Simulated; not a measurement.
**FeO: magnetic order and moments**

The task, for FeO: make a base run at the listed cell, then find which magnetic order is lowest.

Program: an electronic-structure code. Level of theory: DFT PBE+U, scalar-relativistic, plane waves, PAW. These are calculated values, not measurements.

4 further runs of the same task are left out: 4 that didn't finish.

**1. The structure to begin with**

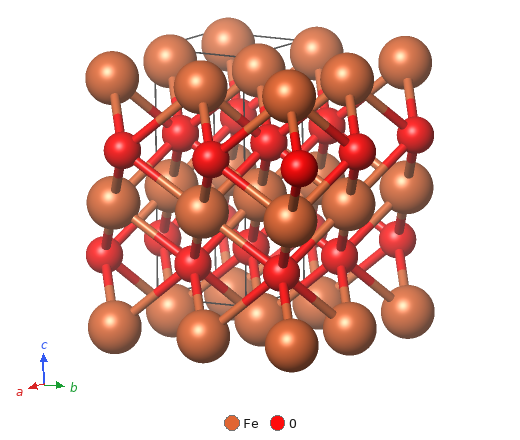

The starting structure, seen slightly off an axis (iron orange, oxygen red). 3×3×1 cells are drawn. Atoms on the faces are drawn again on the opposite ones.

Coordinates:

```
CELL_PARAMETERS angstrom
3.04886 0.00000 0.00000
1.52159 2.68236 0.00000
0.13820 0.23445 5.26763
ATOMIC_POSITIONS crystal
Fe 0.50000 0.50000 0.00000
Fe 0.50000 0.50000 0.50000
O 0.16376 0.17093 0.25570
O 0.83624 0.82907 0.74430
```

The structure comes from the Materials Project (structure only); it is used as listed.

**2. A first look at the start**

Input file input.yaml:

```yaml
crystal:
  lattice:
    - [3.0488587354, 0.0, 0.0]
    - [1.5215942087, 2.6823606015, 0.0]
    - [0.1382020491, 0.2344548864, 5.2676308955]
  atoms:
    - { symbol: Fe, position: [0.5, 0.5, 0.0], spin: 4.0 }
    - { symbol: Fe, position: [0.5, 0.5, 0.5], spin: 4.0 }
    - { symbol: O, position: [0.163763, 0.170933, 0.255701] }
    - { symbol: O, position: [0.836237, 0.829067, 0.744299] }
basis:
  ecutwfc: 420
kpoints:
  mp_grid: { grid: [6, 6, 4] }
hamiltonian:
  xc: pbe
  hubbard: { sites: [{ species: Fe, l: d, u_eff: 5.3 }] }
scf:
  occupations: { method: gaussian, width: 0.1 }
output:
  forces: true
  stress: true
  eigenvalues: true
  populations: true
magnetization:
  spin_polarized: true
```

The run is started by

```bash
dft run input.yaml --threads 1 --pin off --max-ram 2560MiB --backend cpu --events-out ev --progress --plain --runs-dir out
```

The log of the run:

```text
Warning: RAYON_NUM_THREADS=1 ignored (pool sized by the plan → 1); use --threads N
Fe: projections on atomic orbitals take those of the free atom [Ne] 3s2 3p6 3d6 4s2, of charge +0.00 (hamiltonian.pseudopotentials.projection_atoms); the dataset's partial waves leave at most 1.1e-6 of an orbital's norm unspanned inside its sphere
O: projections on atomic orbitals take those of the free atom [He] 2s2 2p4, of charge +0.00 (hamiltonian.pseudopotentials.projection_atoms); the dataset's partial waves leave at most 1.9e-8 of an orbital's norm unspanned inside its sphere
Engine: dft, aarch64-unknown-linux-gnu
Pseudopotentials: kind: paw
Pseudopotential: Fe, paw, valence charge 16, recommended cutoff 420 eV (normal), Fe.paw
Pseudopotential: O, paw, valence charge 6, recommended cutoff 420 eV (normal), O.paw
Functional definition: PBE
  parameter kappa = 0.804
  parameter beta = 0.06672455060314922
  exchange = pbe_x(kappa = kappa, mu = beta*pi^2/3)
  correlation = pbe_c(beta = beta)
Crystal: 4 atoms, lattice volume = 43.079 Å³
Basis set: ecut = 420 eV, 837 PW (Γ), exchange–correlation on 48×48×72 points (8 copies of the dense FFT grid, shifted against one another)
Bands: 32, of which v1, the nominal top of the filled ones, is band 22 counted from 1 (21 counted from 0)
Symmetry: 2 space group operations
Space group: P-1 (ITA 2), of the structure as read, at distance tolerance 3.5e-5 Å
Magnetic group: BNS 2.4 (UNI 4), of the structure as read, at distance tolerance 3.5e-5 Å
k-points: 76 of 144
Non-local potential: Fe, projectors of the file, l = 0: 3, l = 1: 2, l = 2: 3, l = 3: 1
Non-local potential: O, projectors of the file, l = 0: 2, l = 1: 2, l = 2: 1
PAW form: soft (Blöchl's): semilocal exchange-correlation on the pseudo side does not see the compensation charge
PAW one-centre angular grid: Fe, 590 points (default); XC on 64 Gauss nodes
PAW one-centre angular grid: O, 110 points (default); XC on 64 Gauss nodes
Initial density: superposition of atomic densities (chi_scale 0.1, normalization cell, long waves kept (reshape's long-wave potential 0.02 eV rms))
Starting moments: Σ|m| = 8 μB on 2 of 4 sites
Initial wavefunctions: pseudopotential atomic-orbital guess
Functional: x = pbe(κ = 0.804, μ = 0.2195149727645171), c = pbe(β = 0.06672455060314922)
SCF iter   1: F=—  HF=-10089.688078 eV  |F-HF|=—  |Δ(HF+E_count)|=         —  Δρ=1.06e-1 (↑6.37e-2 ↓1.06e-1)  dr2=9.43e0  dr2_m=4.89e-1  M=8.000 μB ∫|m|=8.000 μB  β_m=0.30  ethr=3.10e-3  ⟨swp⟩=5.0  Hψ=16824  notcnv=0  defer=9
preconditioner: auto → Kerker (q_TF=auto, 2.738 Å⁻¹)  [metal: Δε(μ)=0.008 eV  Ē_g=12.694 eV  σ=0.100 eV  W_gap=0.05  n_scr=22 (ndim 8)  ℏωp=29.9 eV  f_vac=0.000  D(μ)=4.69/eV (n_scr^D=66)]
spin=Collinear: Kerker preconditioning applied to the charge; magnetization (m = ρ↑ − ρ↓) channel mixes plain (no charge-response kernel on spin).
SCF iter   2: F=—  HF=-10088.602623 eV  |F-HF|=—  |Δ(HF+E_count)|=    1.09e0  Δρ=4.32e-2 (↑3.14e-2 ↓4.32e-2)  dr2=1.30e0  dr2_m=2.09e-1  M=8.014 μB ∫|m|=8.014 μB  β_m=1.00  ethr=3.10e-3  ⟨swp⟩=3.0  Hψ=10249  notcnv=0  defer=514
SCF iter   3: F=—  HF=-10088.947010 eV  |F-HF|=—  |Δ(HF+E_count)|=   3.44e-1  Δρ=4.86e-2 (↑2.12e-2 ↓4.86e-2)  dr2=1.19e0  dr2_m=2.77e-1  M=8.014 μB ∫|m|=8.024 μB  β_m=0.30  ethr=2.96e-3  ⟨swp⟩=2.5  Hψ=8769  notcnv=0  defer=497
SCF iter   4: F=—  HF=-10089.240354 eV  |F-HF|=—  |Δ(HF+E_count)|=   2.93e-1  Δρ=3.18e-2 (↑1.66e-2 ↓3.18e-2)  dr2=4.61e-1  dr2_m=9.48e-2  M=8.014 μB ∫|m|=8.027 μB  β_m=0.30  ethr=2.70e-3  ⟨swp⟩=2.0  Hψ=5267  notcnv=0  defer=497
SCF iter   5: F=—  HF=-10089.549901 eV  |F-HF|=—  |Δ(HF+E_count)|=   3.10e-1  Δρ=3.21e-2 (↑1.49e-2 ↓3.21e-2)  dr2=7.21e-1  dr2_m=8.49e-2  M=8.035 μB ∫|m|=8.047 μB  β_m=0.30  ethr=1.05e-3  ⟨swp⟩=3.0  Hψ=9297  notcnv=0  defer=481
SCF iter   6: F=—  HF=-10089.834688 eV  |F-HF|=—  |Δ(HF+E_count)|=   2.85e-1  Δρ=2.97e-2 (↑8.66e-3 ↓2.97e-2)  dr2=1.47e-1  dr2_m=1.12e-1  M=8.020 μB ∫|m|=8.034 μB  β_m=1.00  ethr=1.05e-3  ⟨swp⟩=2.2  Hψ=6408  notcnv=0  defer=474
SCF iter   7: F=—  HF=-10090.307897 eV  |F-HF|=—  |Δ(HF+E_count)|=   4.73e-1  Δρ=2.43e-2 (↑8.99e-3 ↓2.43e-2)  dr2=1.55e-1  dr2_m=2.74e-2  M=8.014 μB ∫|m|=8.028 μB  β_m=0.30  ethr=3.34e-4  ⟨swp⟩=3.0  Hψ=9771  notcnv=0  defer=474
SCF iter   8: F=—  HF=-10090.740967 eV  |F-HF|=—  |Δ(HF+E_count)|=   4.33e-1  Δρ=1.54e-2 (↑1.04e-2 ↓1.54e-2)  dr2=1.44e-1  dr2_m=2.68e-2  M=8.014 μB ∫|m|=8.025 μB  β_m=0.30  ethr=3.34e-4  ⟨swp⟩=2.0  Hψ=8225  notcnv=0  defer=477
SCF iter   9: F=—  HF=-10091.070325 eV  |F-HF|=—  |Δ(HF+E_count)|=   3.29e-1  Δρ=2.58e-2 (↑2.58e-2 ↓1.13e-2)  dr2=1.49e-1  dr2_m=3.12e-2  M=8.014 μB ∫|m|=8.023 μB  β_m=1.00  ethr=3.27e-4  ⟨swp⟩=2.1  Hψ=10113  notcnv=0  defer=464
SCF iter  10: F=—  HF=-10091.119620 eV  |F-HF|=—  |Δ(HF+E_count)|=   4.93e-2  Δρ=4.03e-3 (↑4.03e-3 ↓2.68e-3)  dr2=1.24e-2  dr2_m=1.60e-3  M=8.000 μB ∫|m|=8.008 μB  β_m=0.30  ethr=3.27e-4  ⟨swp⟩=2.0  Hψ=8369  notcnv=0  defer=464
[... 6 lines left out ...]
spin-set hold released at iteration 15 (site moments contracting): the magnetisation degrees of freedom join the quasi-Newton model from the next iteration; the mixer history was flushed
[... 86 lines left out ...]
SCF iter  94: F=—  HF=-10091.433580 eV  |F-HF|=—  |Δ(HF+E_count)|=   2.43e-5  Δρ=9.71e-5 (↑4.60e-5 ↓9.71e-5)  dr2=2.10e-6  dr2_m=9.24e-7  M=0.000 μB ∫|m|=7.558 μB  β_m=0.94  ethr=2.02e-8  ⟨swp⟩=3.0  Hψ=10216  notcnv=0  defer=669
SCF iter  95: F=—  HF=-10091.433580 eV  |F-HF|=—  |Δ(HF+E_count)|=   5.66e-7  Δρ=6.39e-5 (↑3.49e-5 ↓6.39e-5)  dr2=7.75e-7  dr2_m=4.45e-7  M=0.000 μB ∫|m|=7.558 μB  β_m=0.97  ethr=4.78e-9  ⟨swp⟩=2.0  Hψ=8204  notcnv=0  defer=669
SCF iter  96: F=—  HF=-10091.433581 eV  |F-HF|=—  |Δ(HF+E_count)|=   6.80e-7  Δρ=4.65e-5 (↑2.22e-5 ↓4.65e-5)  dr2=4.48e-7  dr2_m=2.14e-7  M=0.000 μB ∫|m|=7.558 μB  β_m=0.98  ethr=1.76e-9  ⟨swp⟩=2.0  Hψ=8208  notcnv=0  defer=669
SCF iter  97: F=—  HF=-10091.433581 eV  |F-HF|=—  |Δ(HF+E_count)|=   3.71e-8  Δρ=3.89e-5 (↑1.87e-5 ↓3.89e-5)  dr2=3.91e-7  dr2_m=1.29e-7  M=0.000 μB ∫|m|=7.558 μB  β_m=0.99  ethr=1.02e-9  ⟨swp⟩=2.0  Hψ=8208  notcnv=0  defer=669
SCF iter  98: F=—  HF=-10091.433581 eV  |F-HF|=—  |Δ(HF+E_count)|=   1.86e-7  Δρ=1.28e-5 (↑8.34e-6 ↓1.28e-5)  dr2=4.42e-8  dr2_m=1.75e-8  M=0.000 μB ∫|m|=7.558 μB  β_m=1.00  ethr=2.27e-10  ⟨swp⟩=8.4  Hψ=26665  notcnv=0
SCF iter  99: F=-10091.433581 eV  HF=-10091.433581 eV  |F-HF|=1.90e-9  |Δ(HF+E_count)|=   2.95e-8  Δρ=2.49e-6 (↑2.49e-6 ↓2.46e-6)  dr2=4.13e-9  dr2_m=6.80e-10  M=0.000 μB ∫|m|=7.558 μB  ethr=1.00e-10  ⟨swp⟩=4.8  Hψ=17483  notcnv=0
SCF 1 converged in 99 iterations: F = -10091.433581 eV  dr2 = 4.13e-9
Initial density: read from a saved state, or passed on in memory by an earlier SCF of this step, an earlier step, the calling program or the single point that the run made first
Starting moments: Σ|m| = 8 μB on 2 of 4 sites; this step starts from the density that it was given
Initial wavefunctions: those read from a saved state, or passed on in memory by an earlier step or the calling program
iter 1 solved again at ethr=9.40e-12 eV; its pass at ethr=2.27e-6 eV (dr2=4.13e-9 eV) is discarded
SCF iter   1: F=—  HF=-10091.433581 eV  |F-HF|=—  |Δ(HF+E_count)|=         —  Δρ=2.49e-6 (↑2.49e-6 ↓2.46e-6)  dr2=4.13e-9  dr2_m=6.80e-10  M=0.000 μB ∫|m|=7.558 μB  ethr=9.40e-12  ⟨swp⟩=1.0  Hψ=22176  notcnv=0
preconditioner: auto → Resta (q_TF=auto, 2.738 Å⁻¹)  ε∞=6.0  [insulator: Δε(μ)=1.922 eV  Ē_g=13.408 eV  σ=0.100 eV  W_gap=1.00  n_scr=22 (ndim 8)  ℏωp=29.9 eV  f_vac=0.001  D(μ)=0.00/eV (n_scr^D=0)  ε∞_Penn≈6.0]
spin=Collinear: Resta preconditioning applied to the charge; magnetization (m = ρ↑ − ρ↓) channel mixes plain (no charge-response kernel on spin).
SCF iter   2: F=—  HF=-10091.433580 eV  |F-HF|=—  |Δ(HF+E_count)|=   8.57e-7  Δρ=2.48e-5 (↑2.24e-5 ↓2.48e-5)  dr2=2.87e-7  dr2_m=2.72e-8  M=0.000 μB ∫|m|=7.558 μB  ethr=2.27e-6  ⟨swp⟩=1.0  Hψ=14717  notcnv=0
SCF iter   3: F=-10091.433581 eV  HF=-10091.433581 eV  |F-HF|=1.61e-9  |Δ(HF+E_count)|=   9.45e-7  Δρ=1.89e-6 (↑1.75e-6 ↓1.89e-6)  dr2=2.46e-9  dr2_m=3.34e-10  M=0.000 μB ∫|m|=7.558 μB  ethr=2.27e-10  ⟨swp⟩=1.2  Hψ=10434  notcnv=0
an SCF along what the orbitals of the run's state read of its open shells (or to have them read: on a GPU, or by another smearing), with the run's symmetry operations kept, reached no lower state that the run goes on to. This is no proof of a minimum
WARN: the starting moments were not kept: 1 of 2 ended reversed and 1 kept their direction, counting a site from 0.1 μB. The largest reversed, site 1 (counted from 0, in the order of the report's site_moments_mub), started with +4.0 μB and closes at -3.5e0 μB in its sphere. The net magnetisation is 0.0e0 μB in size, at most 0.1 of the 8 μB that the starting moments add up to as vectors. The SCF closed on another magnetic arrangement than the starting moments describe; that does not show which of the two is lower. To try another start: change the starting moments (crystal.atoms[].spin, magnetization.per_species, magnetization.initial_magnetization, or on a non-collinear deck that types none of these the spinor_matrix: blocks that start its atoms; where the total moment is fixed, keep their sum and leave initial_magnetization as it is; typed ones take the place of any that the run laid by itself, positive ones on a crystal's lanthanoids without a Hubbard term where scf.initial_density.shell_occupations: [] is typed); see also scf.mixing.spin_hold.
SCF converged after 99 iterations
Magnetization: 0.0000 μB (22.0000 up, 22.0000 down)
Absolute magnetization: 7.5586 μB (∫|ρ↑−ρ↓|, with the PAW one-centre terms)
Spin contamination: 3.9541 ħ² per cell (⟨S²⟩ above its minimum at these occupations)
Per-site moments (μB) at R_I (Å): [(3.4618971033556813, 0.8954892326046969), (-3.459185264317629, 0.8936581926212339), (-0.0006171358447965604, 0.8936581926212339), (-0.0006171358447962073, 0.8936581926212339)]
Free energy (F): -10091.433581 eV
Harris-Foulkes:  -10091.433581 eV  (|F-HF|=1.90e-9)
Internal energy: -10091.433581 eV  (E = F + TS)
E sigma→0 (E₀):  -10091.433581 eV
Fermi energy:    12.412971 eV
--- Per-component energies (eV) ---
  E_band       = -617.503452
  E_kinetic    = 1026.370904
  E_local      = -5473.943404  (includes V_loc(G=0)·N_el)
  E_nonlocal   = 561.965059
  E_hartree    = 2232.012564
  E_xc         = -374.986876
  E_vxc        = -480.640237  (∫ρ·V_xc dr)
  E_hubbard    = 1.536323  (on-site DFT+U / exact-exchange correction)
  E_vhub       = -30.040840  (the Hubbard potential's part of the band-sum identity)
  E_paw        = -3060.328217  (= ΣΔE_a)
  E_vpaw       = -685.247693  (= ΣTr[D̂ρ^β])
  E_aug_tail   = 0.006865  (compensation charges beyond the density's cutoff)
  E_ewald      = -5004.066798
  E_smearing   = -0.000000  (= −TS)
  E_closure    = 0.000000  (closes the sum)
  Σ components = -10091.433581   (vs F -10091.433581, Δ=0.00e0)
--- Forces (eV/Å), atoms counted from 1 ---
  atom   1  Fe     0.00000000     0.00000000     0.00000000
  atom   2  Fe     0.00000000     0.00000000     0.00000000
  atom   3  O      0.00630143     0.03870155    -0.34354422
  atom   4  O     -0.00630143    -0.03870155     0.34354422
  max |Σ_I F_I| component: 0.00e0 eV/Å
--- Stress (GPa, compression-positive) ---
        3.362328      -0.781994       2.005145
       -0.782008       0.671489       2.062016
        2.005333       2.062028       1.602916
  P = ⅓ Tr σ = 1.8789 GPa (18.789 kbar)
--- Band table (eV; the first three rows and the last of 152) ---
  k-point 0 ↑: bands = ["-76.9289", "-72.5037", "-44.0322", "-42.5409", "-42.3016", "-38.9948", "-38.4854", "-38.4227", "-6.4565", "-5.4796", "4.7286", "5.7622", "5.9025", "6.4388", "6.8341", "7.7297", "9.9306", "10.1461", "10.2958", "10.3010", "10.4689", "11.3475", "13.3740", "15.6937", "15.7821", "16.4222", "17.0484", "17.7676", "21.2394", "26.3942", "26.7574", "29.2646"]
  k-point 1 ↑: bands = ["-76.9284", "-72.5029", "-44.0322", "-42.5407", "-42.3016", "-38.9949", "-38.4855", "-38.4243", "-6.3288", "-5.6398", "4.9919", "5.7903", "5.9682", "6.4810", "6.8836", "7.6864", "9.1930", "9.6815", "9.8111", "10.7023", "10.9361", "11.2246", "14.3460", "15.6057", "15.7154", "16.4037", "17.0303", "17.4347", "21.7888", "26.1149", "26.8588", "27.1258"]
  k-point 2 ↑: bands = ["-76.9280", "-72.5022", "-44.0322", "-42.5404", "-42.3016", "-38.9949", "-38.4855", "-38.4258", "-6.0283", "-5.9721", "5.2892", "5.8189", "6.0952", "6.5899", "6.9780", "7.3697", "8.7154", "9.4481", "9.5746", "10.6511", "11.1196", "11.3281", "15.3617", "15.6646", "15.7933", "16.3742", "16.5646", "17.0271", "23.2318", "23.8185", "27.5600", "27.9571"]
  k-point 75 ↓: bands = ["-76.7493", "-72.6753", "-43.8669", "-42.3867", "-42.1376", "-39.2106", "-38.6928", "-38.5730", "-5.5620", "-5.2703", "4.8900", "5.8221", "6.0783", "6.4672", "7.0515", "7.2174", "8.4530", "9.1499", "9.2479", "9.8269", "10.8407", "11.0428", "15.7001", "15.9192", "16.3014", "17.1587", "18.1189", "18.6755", "21.7917", "21.9242", "24.5100", "24.5423"]
Occupation matrices written to <dir>
--- Löwdin populations: 4 sites ---
  site symbol       q [e]    m [muB]
     0     Fe     14.7855     3.7049
     1     Fe     14.7807    -3.6965
     2      O      7.0881    -0.0034
     3      O      7.0881    -0.0034
  spilling = 0.005855 (of n_electrons = 44.000000)
```

It took 2.6 min on 1 thread of Arm Neoverse V1, shared host; peak memory 0.8 GiB.

Per atom:

```
atom  moment in the atom's sphere (μB)  Löwdin electrons
 Fe1                              3.46             14.79
 Fe2                             -3.46             14.78
  O3                              0.00              7.09
  O4                              0.00              7.09
```

The Löwdin counts miss 0.26 of the 44 electrons, which the atomic orbitals do not span, so they are no charges.

The probe gives pressure 1.9 GPa, largest force 0.35 eV/Å, gap on this mesh 1.92 eV. By this gap the next run takes a mesh of 10×10×6 and a smearing of 0.02 eV.

[end of part 1 of 4]
